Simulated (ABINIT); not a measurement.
# Ca2Sn (Fm-3m): a self-consistent loop beyond G0W0, cycle by cycle

Wanted: G0W0 and self-consistent gaps of Ca2Sn (Fm-3m), with the cost of the cycles.

Calculated with ABINIT 10.8.3; PBEsol and many-body steps on it, plane waves.

**1. Set-up**

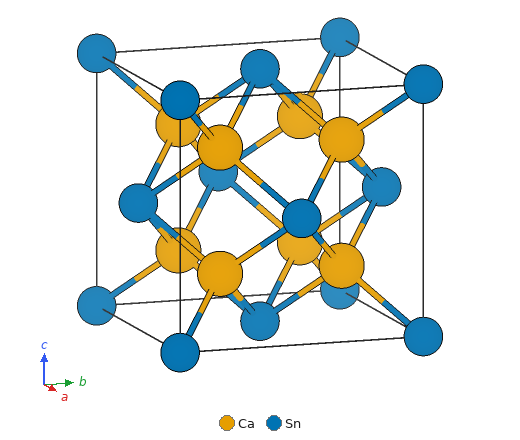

The cell as given, slightly off an axis (calcium orange, tin blue). This picture shows the conventional cell, with its axes. Some periodic images of atoms are drawn too.

As a file:

```cif
data_structure
_symmetry_space_group_name_H-M 'Fm-3m'
_symmetry_Int_Tables_number 225
_cell_length_a 7.5611
_cell_length_b 7.5611
_cell_length_c 7.5611
_cell_angle_alpha 90.000
_cell_angle_beta 90.000
_cell_angle_gamma 90.000
_cell_volume 432.26
loop_
_atom_site_label
_atom_site_type_symbol
_atom_site_symmetry_multiplicity
_atom_site_Wyckoff_symbol
_atom_site_fract_x
_atom_site_fract_y
_atom_site_fract_z
_atom_site_occupancy
Ca1 Ca 8 c 0.25000 0.25000 0.75000 1
Sn1 Sn 4 a 0.00000 0.00000 0.00000 1
```

The cell and positions are those that the Materials Project relaxed with its own functionals (PBE, PBE+U or r2SCAN), kept fixed.

**2. Empty states on the mesh, 2×2×2 mesh, 71 bands**

This step: ABINIT 10.8.3; DFT, PBEsol, plane waves, norm-conserving pseudopotentials.

The sums over transitions need many empty states on a uniform mesh; this step solves for them.

run.abi

```
acell 3*1.0 Angstrom
rprim 
  0.000000000000 3.780530860000 3.780530860000
  3.780530860000 0.000000000000 3.780530860000
  3.780530860000 3.780530860000 -0.000000000000
ntypat 2
znucl 20 50
natom 3
typat 1 1 2
xred 
  0.750000000000 0.750000000000 0.750000000000
  0.250000000000 0.250000000000 0.250000000000
  0.000000000000 0.000000000000 0.000000000000
pp_dirpath "pseudos"
pseudos "Ca.upf, Sn.upf"
ecut 38
ngkpt 2 2 2
nshiftk 1
shiftk 0 0 0
kptopt 1
chksymbreak 0
iscf -2
irdden 1
istwfk *1
nband 71
nbdbuf 6
tolwfr 1e-09
nstep 60
prtvol 0
indata_prefix "in"
outdata_prefix "out"
tmpdata_prefix "tmp"
```

Command:

```sh
$ OMP_NUM_THREADS=1 mpirun -n 4 abinit run.abi > log
```

Numbers of over 12 decimals in the logs are rounded to 6 here.

Output:

```text
.Version 10.8.3 of ABINIT. v10.8.2 released Aug 2026.

 Symmetries : space group Fm -3 m (#225); Bravais cF (face-center cubic)
[... echo of the input left out ...]
== DATASET  1 ==================================================================
-   mpi_nproc: 4, omp_nthreads: 1 (-1 if OMP is not activated)
-    --> not optimal distribution: autoparal keyword recommended in input file <--

--- !DatasetInfo
iteration_state: {dtset: 1, }
dimensions: {natom: 3, nkpt: 3, mband: 71, nsppol: 1, nspinor: 1, nspden: 1, mpw: 8192, }
cutoff_energies: {ecut:  38.0, pawecutdg:  -1.0, }
[...]
0.83637    0.83637    0.84155    0.84155    0.84155    0.97623    0.97623    0.97623
   0.98487    0.98487    0.98487    0.98504    0.98875    0.98875    0.98875    1.00174
   1.00174    1.00174    1.04120    1.04877    1.04877    1.06813    1.11267
 prteigrs : prtvol=0 or 1, do not print more k-points.

== END DATASET(S) ==============================================================
================================================================================

 -outvars: echo values of variables after computation  --------
            nband          71
             nkpt           3
          spgroup         225
 [... the other variables as echoed above ...]

 Calculation completed.
```

Run time: 53 s. Hardware: 4 MPI ranks of AMD EPYC 7571, shared host; peak memory 0.38 GiB; 3.5 min of CPU time.

Numbers from this step:

```
gap                                                           : 0.6338 eV
k of the valence top                                          : 0.5, 0, 0
k of the conduction bottom                                    : 0.5, 0.5, 0
least direct gap                                              : 0.6977 eV
k points computed                                             : 3
lowest point of the top converged band, above the valence top : 23.15 eV
```

On this mesh the gap is 0.634 eV.

The density comes from a self-consistent run that is not shown.

**3. Screening, 2×2×2 mesh, 65 bands, screening to 87.1 eV**

The RPA dielectric matrix is built and inverted for each q.

This step: RPA screening on PBEsol, plane waves, norm-conserving pseudopotentials.

Edit run.abi of step 2 so:

```diff
@@ -21,10 +21,11 @@
 chksymbreak 0
-iscf -2
-irdden 1
 istwfk *1
-nband 71
-nbdbuf 6
-tolwfr 1e-09
-nstep 60
-prtvol 0
+occopt 1
+irdwfk 1
+optdriver 3
+nband 65
+ecuteps 3.2
+inclvkb 2
+awtr 1
+symchi 1
 indata_prefix "in"
```

Output:

```text
.Version 10.8.3 of ABINIT. v10.8.2 released Aug 2026.

 Symmetries : space group Fm -3 m (#225); Bravais cF (face-center cubic)
[... echo of the input left out ...]
== DATASET  1 ==================================================================
-   mpi_nproc: 4, omp_nthreads: 1 (-1 if OMP is not activated)

--- !DatasetInfo
iteration_state: {dtset: 1, }
dimensions: {natom: 3, nkpt: 3, mband: 65, nsppol: 1, nspinor: 1, nspden: 1, mpw: 8192, }
cutoff_energies: {ecut:  38.0, pawecutdg:  -1.0, }
electrons: {nelect:   4.20000000E+01, charge:   0.00000000E+00, occopt:   1.00000000E+00, tsmear:   1.00000000E-02, }

 SCREENING: Calculation of the susceptibility and dielectric matrices

 Based on a program developped by R.W. Godby, V. Olevano, G. Onida, and L. Reining.
 Incorporated in ABINIT by V. Olevano, G.-M. Rignanese, and M. Torrent.
.Using double precision arithmetic ; gwpc =  8

[... cell and pseudopotentials left out ...]
--------------------------------------------------------------------------------

 ==== K-mesh for the wavefunctions ====
 Number of points in the irreducible wedge :     3
[... list of points left out ...]
 Together with 48 symmetry operations and time-reversal symmetry
 yields     8 points in the full Brillouin Zone.

 ==== Q-mesh for the screening function ====
 Number of points in the irreducible wedge :     3
[... list of points left out ...]
 Together with 48 symmetry operations and time-reversal symmetry
 yields     8 points in the full Brillouin Zone.

 setmesh: FFT mesh size selected  =    40x   40x   40
          total number of points  =        64000

 vcoul_init : cutoff-mode = AUXILIARY_FUNCTION
 q-points for optical limit:   1
     1)      0.000010    0.000020    0.000030

- screening: taking advantage of time-reversal symmetry
- Maximum band index for partially occupied states nbvw = 21
- Remaining bands to be divided among processors   nbcw = 44
- Number of bands treated by each node ~11

 Number of electrons calculated from density =   42.0000; Expected =   42.0000
 average of density, n =  0.057592
 r_s =    1.6064
 omega_plasma =   23.1493 [eV]

 calculating chi0 at frequencies [eV] :
  1    0.000000E+00    0.000000E+00
  2    0.000000E+00    2.314929E+01

--------------------------------------------------------------------------------
  q-point number  1        q = ( 0.000000, 0.000000, 0.000000) [r.l.u.]
--------------------------------------------------------------------------------
[... chi0 elements left out ...]
 For q-point:  0.000010 0.000020 0.000030
  dielectric constant =  46.0519
  dielectric constant without local fields =  59.5030

  Average fulfillment of the sum rule on Im[epsilon] for q-point    1 :     35.54  [%]
[... wings left out ...]
  q-point number  2        q = ( 0.500000, 0.000000, 0.000000) [r.l.u.]
--------------------------------------------------------------------------------
[... chi0 elements left out ...]
  Average fulfillment of the sum rule on Im[epsilon] for q-point    2 :     41.00  [%]

 [... 1 further q-points ...]
```

The job ended after 24 s (4 MPI ranks; peak memory 0.92 GiB).

This step gave:

```
ε∞ with local fields, on this mesh, along the program's q direction : 46.05
the same without local fields                                       : 59.50
plasma frequency                                                    : 23.15 eV
plane waves in the screening matrix                                 : 181
```

Local fields lower ε∞ by 23 %. On a Γ-centred mesh this coarse the value itself is usually too large, while a short band sum pulls it down.

**4. G0W0**

The self-energy is evaluated for the states that the input lists, and the levels follow from it, in one-shot runs by the linearised quasiparticle equation.

This step: G0W0 on PBEsol, plane waves, norm-conserving pseudopotentials.

Edit run.abi of step 3 so:

```diff
@@ -24,8 +24,19 @@
 irdwfk 1
-optdriver 3
+optdriver 4
 nband 65
+gwcalctyp 0
+ecutsigx 38
+symsigma 1
+nkptgw 3
+kptgw 
+  0.5000000000 0.0000000000 0.0000000000
+  0.5000000000 0.5000000000 0.0000000000
+  0.0000000000 0.0000000000 0.0000000000
+bdgw 
+  20 23
+  20 23
+  19 24
 ecuteps 3.2
-inclvkb 2
-awtr 1
-symchi 1
+irdscr 1
+ppmodel 1
 indata_prefix "in"
```

Output:

```text
.Version 10.8.3 of ABINIT. v10.8.2 released Aug 2026.

 Symmetries : space group Fm -3 m (#225); Bravais cF (face-center cubic)
[... echo of the input left out ...]
== DATASET  1 ==================================================================
-   mpi_nproc: 4, omp_nthreads: 1 (-1 if OMP is not activated)

--- !DatasetInfo
iteration_state: {dtset: 1, }
dimensions: {natom: 3, nkpt: 3, mband: 65, nsppol: 1, nspinor: 1, nspden: 1, mpw: 8192, }
cutoff_energies: {ecut:  38.0, pawecutdg:  -1.0, }
electrons: {nelect:   4.20000000E+01, charge:   0.00000000E+00, occopt:   1.00000000E+00, tsmear:   1.00000000E-02, }

 SIGMA: Calculation of the GW corrections

 Based on a program developped by R.W. Godby, V. Olevano, G. Onida, and L. Reining.
 Incorporated in ABINIT by V. Olevano, G.-M. Rignanese, and M. Torrent.
.Using double precision arithmetic ; gwpc =  8

[... cell and pseudopotentials left out ...]
--------------------------------------------------------------------------------

 ==== K-mesh for the wavefunctions ====
 Number of points in the irreducible wedge :     3
[... list of points left out ...]
 Together with 48 symmetry operations and time-reversal symmetry
 yields     8 points in the full Brillouin Zone.

 ==== Q-mesh for screening function ====
 Number of points in the irreducible wedge :     3
[... list of points left out ...]
 Together with 48 symmetry operations and time-reversal symmetry
 yields     8 points in the full Brillouin Zone.

 vcoul_init : cutoff-mode = AUXILIARY_FUNCTION
 q-points for optical limit:   1
     1)      0.000010    0.000020    0.000030
 setmesh: FFT mesh size selected  =    60x   60x   60
          total number of points  =       216000

 Number of electrons calculated from density =   42.0000; Expected =   42.0000
 average of density, n =  0.057592
 r_s =    1.6064
 omega_plasma =   23.1493 [eV]

 === KS Band Gaps ===
  >>>> For spin  1
   Minimum direct gap =   0.6975 [eV], located at k-point      :   0.5000  0.5000  0.0000
   Fundamental gap    =   0.6338 [eV], Top of valence bands at :   0.5000  0.0000  0.0000
                                       Bottom of conduction at :   0.5000  0.5000  0.0000
 SIGMA fundamental parameters:
 PLASMON POLE MODEL  1
 number of plane-waves for SigmaX                 8099
 number of plane-waves for SigmaC and W            181
 number of plane-waves for wavefunctions          8099
 number of bands                                    65
 number of independent spin polarizations            1
 number of spinorial components                      1
 number of k-points in IBZ                           3
 number of q-points in IBZ                           3
 number of symmetry operations                      48
 number of k-points in BZ                            8
 number of q-points in BZ                            8
 number of frequencies for dSigma/dE                 9
 frequency step for dSigma/dE [eV]                0.25
 number of omega for Sigma on real axis              0
 max omega for Sigma on real axis  [eV]           0.00
 zcut for avoiding poles [eV]                     0.10

 EPSILON^-1 parameters (SCR file):
 dimension of the eps^-1 matrix on file            181
 dimension of the eps^-1 matrix used               181
 number of plane-waves for wavefunctions          8099
 number of bands                                    65
 number of q-points in IBZ                           3
 number of frequencies                               2
 number of real frequencies                          1
 number of imag frequencies                          1

 matrix elements of self-energy operator (all in [eV])

 Perturbative Calculation

--- !SelfEnergy_ee
iteration_state: {dtset: 1, }
kpoint     : [   0.500,    0.000,    0.000, ]
spin       : 1
KS_gap     :    2.302
QP_gap     :    2.991
Delta_QP_KS:    0.689
data: !SigmaeeData |
     Band     E0 <VxcDFT>   SigX SigC(E0)      Z dSigC/dE  Sig(E)    E-E0       E
       20   4.113 -10.707 -11.568   1.317   0.773  -0.293 -10.354   0.352   4.465
       21   4.113 -10.707 -11.568   1.317   0.773  -0.293 -10.354   0.352   4.465
       22   6.415 -10.313  -5.051  -3.912   0.772  -0.296  -9.272   1.042   7.456
       23   6.415 -10.313  -5.051  -3.912   0.772  -0.296  -9.272   1.042   7.456

--- !SelfEnergy_ee
iteration_state: {dtset: 1, }
kpoint     : [   0.500,    0.500,    0.000, ]
spin       : 1
KS_gap     :    0.698
QP_gap     :    1.043
Delta_QP_KS:    0.346
data: !SigmaeeData |
     Band     E0 <VxcDFT>   SigX SigC(E0)      Z dSigC/dE  Sig(E)    E-E0       E
       20   4.049 -10.167 -11.442   1.459   0.774  -0.292 -10.025   0.143   4.192
       21   4.049 -10.167 -11.442   1.459   0.774  -0.292 -10.025   0.143   4.192
[...]
--- !SelfEnergy_ee
iteration_state: {dtset: 1, }
kpoint     : [   0.000,    0.000,    0.000, ]
spin       : 1
KS_gap     :    1.834
QP_gap     :    2.105
Delta_QP_KS:    0.271
data: !SigmaeeData |
     Band     E0 <VxcDFT>   SigX SigC(E0)      Z dSigC/dE  Sig(E)    E-E0       E
[...]
22   5.741  -8.883  -4.647  -3.373   0.788  -0.269  -8.203   0.681   6.421
       23   6.003 -11.438  -5.694  -4.003   0.769  -0.301 -10.100   1.338   7.341
       24   6.003 -11.438  -5.694  -4.003   0.769  -0.301 -10.100   1.338   7.341

 New Fermi energy :        1.782379E-01 Ha ,    4.850100E+00 eV

 === QP Band Gaps ===
  >>>> For spin  1
   Minimum direct gap =   1.0430 [eV], located at k-point      :   0.5000  0.5000  0.0000
   Fundamental gap    =   0.7695 [eV], Top of valence bands at :   0.5000  0.0000  0.0000
                                       Bottom of conduction at :   0.5000  0.5000  0.0000

== END DATASET(S) ==============================================================
================================================================================

 -outvars: echo values of variables after computation  --------
           etotal      0.0000000000E+00
            nband          65
             nkpt           3
          spgroup         225
 [... the other variables as echoed above ...]

 Calculation completed.
```

Run time: 19 s. Hardware: 4 MPI ranks; peak memory 1.2 GiB.

Numbers from this step:

```
G0W0 gap on the points computed              : 0.7700 eV
starting gap on the mesh                     : 0.6338 eV
k of the valence top                         : 0.5, 0, 0
k of the conduction bottom                   : 0.5, 0.5, 0
Z at the valence top                         : 0.773
Z at the conduction bottom                   : 0.785
least direct G0W0 gap on the computed points : 1.043 eV
```

The gap on the mesh goes from 0.63 eV to 0.77 eV, a correction of +0.14 eV.

**5. QSGW, cycle 1**

This step: QSGW on PBEsol, plane waves, norm-conserving pseudopotentials.

Edit run.abi of step 4 so:

```diff
@@ -26,14 +26,14 @@
 nband 65
-gwcalctyp 0
+gwcalctyp 28
 ecutsigx 38
-symsigma 1
+symsigma 0
 nkptgw 3
 kptgw 
+  0.0000000000 0.0000000000 0.0000000000
   0.5000000000 0.0000000000 0.0000000000
   0.5000000000 0.5000000000 0.0000000000
-  0.0000000000 0.0000000000 0.0000000000
 bdgw 
-  20 23
-  20 23
-  19 24
+  18 30
+  18 30
+  18 30
 ecuteps 3.2
@@ -41,2 +41,3 @@
 ppmodel 1
+rhoqpmix 0.3
 indata_prefix "in"
```

Output:

```text
.Version 10.8.3 of ABINIT. v10.8.2 released Aug 2026.

 Symmetries : space group Fm -3 m (#225); Bravais cF (face-center cubic)
[... echo of the input left out ...]
== DATASET  1 ==================================================================
-   mpi_nproc: 4, omp_nthreads: 1 (-1 if OMP is not activated)

--- !DatasetInfo
iteration_state: {dtset: 1, }
dimensions: {natom: 3, nkpt: 3, mband: 65, nsppol: 1, nspinor: 1, nspden: 1, mpw: 8192, }
cutoff_energies: {ecut:  38.0, pawecutdg:  -1.0, }
electrons: {nelect:   4.20000000E+01, charge:   0.00000000E+00, occopt:   1.00000000E+00, tsmear:   1.00000000E-02, }

 SIGMA: Calculation of the GW corrections

 Based on a program developped by R.W. Godby, V. Olevano, G. Onida, and L. Reining.
 Incorporated in ABINIT by V. Olevano, G.-M. Rignanese, and M. Torrent.
.Using double precision arithmetic ; gwpc =  8

[... cell and pseudopotentials left out ...]
--------------------------------------------------------------------------------

 ==== K-mesh for the wavefunctions ====
 Number of points in the irreducible wedge :     3
[... list of points left out ...]
 Together with 48 symmetry operations and time-reversal symmetry
 yields     8 points in the full Brillouin Zone.

 ==== Q-mesh for screening function ====
 Number of points in the irreducible wedge :     3
[... list of points left out ...]
 Together with 48 symmetry operations and time-reversal symmetry
 yields     8 points in the full Brillouin Zone.

 vcoul_init : cutoff-mode = AUXILIARY_FUNCTION
 q-points for optical limit:   1
     1)      0.000010    0.000020    0.000030
 setmesh: FFT mesh size selected  =    60x   60x   60
          total number of points  =       216000

 Number of electrons calculated from density =   42.0000; Expected =   42.0000
[...]
--- !SelfEnergy_ee
iteration_state: {dtset: 1, }
kpoint     : [   0.500,    0.000,    0.000, ]
spin       : 1
KS_gap     :    2.302
QP_gap     :    3.196
Delta_QP_KS:    0.894
data: !SigmaeeData |
     Band     E_DFT   <VxcDFT>   E(N-1)  <Hhartree>   SigX  SigC[E(N-1)]    Z     dSigC/dE  Sig[E(N)]  DeltaE  E(N)_pert E(N)_diago
[...]
--- !SelfEnergy_ee
iteration_state: {dtset: 1, }
kpoint     : [   0.500,    0.500,    0.000, ]
spin       : 1
KS_gap     :    0.698
QP_gap     :    1.135
Delta_QP_KS:    0.437
data: !SigmaeeData |
     Band     E_DFT   <VxcDFT>   E(N-1)  <Hhartree>   SigX  SigC[E(N-1)]    Z     dSigC/dE  Sig[E(N)]  DeltaE  E(N)_pert E(N)_diago
[...]
29     8.965   -15.669     8.965    24.634    -7.884    -4.859     1.000     0.000   -12.743     2.926    11.891    11.891
       30     9.467   -15.752     9.467    25.219    -7.841    -4.938     1.000     0.000   -12.779     2.973    12.440    12.448

 New Fermi energy :        1.826702E-01 Ha ,    4.970709E+00 eV

 === QP Band Gaps ===
  >>>> For spin  1
   Minimum direct gap =   1.1740 [eV], located at k-point      :   0.5000  0.5000  0.0000
   Fundamental gap    =   0.8048 [eV], Top of valence bands at :   0.5000  0.0000  0.0000
                                       Bottom of conduction at :   0.5000  0.5000  0.0000

 writing QP data on file : out_QPS

 Convergence of QP corrections
 >>>>> For spin  1 <<<<<
.  kptgw no:  1; Maximum DeltaE = (   0.000   0.000) for band index: 13
.  kptgw no:  2; Maximum DeltaE = (   1.501   0.004) for band index: 13
.  kptgw no:  3; Maximum DeltaE = (   2.108  -0.001) for band index: 13

== END DATASET(S) ==============================================================
================================================================================

 -outvars: echo values of variables after computation  --------
           etotal      0.0000000000E+00
            nband          65
             nkpt           3
          spgroup         225
 [... the other variables as echoed above ...]

 Calculation completed.
```

Elapsed: 66 s, on 4 MPI ranks; peak memory 1.6 GiB.

Numbers from this step:

| Item | Value |
| --- | --- |
| quasiparticle gap on the points computed | 0.8050 eV |
| gap of the density functional on the mesh | 0.6338 eV |
| k of the valence top | 0.5, 0, 0 |
| k of the conduction bottom | 0.5, 0.5, 0 |
| Z at the valence top | 1 |
| Z at the conduction bottom | 1 |
| least direct quasiparticle gap on the computed points | 1.174 eV |

Against G0W0 in ABINIT (2×2×2 mesh, 65 bands, screening to 87.1 eV, Godby-Needs plasmon pole), the gap moves by +0.035 eV.

(Part 1 of 3 ends here.)

[Paths, hosts, dates, memory and timing lines, banners, echoed tables and standing remarks are left out of the program output.]

[Logs are printed without paths, hosts, clocks, repeated set-up lines and the standing remarks that a program may print on its own settings, such as how far it seeks lower states.]

[Runs of the session that timed out or met a known fault of the program may be left out.]

[Hosts, paths, dates, database ids (printed as entryN), source tags and the programs' standing remarks are cut or masked in the printed files.]

[G0W0 gaps are taken among the corrected bands and points alone; a level outside them can change the order at an edge.]

[Where the unnamed code stands beside ABINIT at settings called matched, ABINIT's density can come from a denser mesh and the files from another edition; pairs whose starting gaps differed by over 0.03 eV were left out, so agreement reads better than it is.]
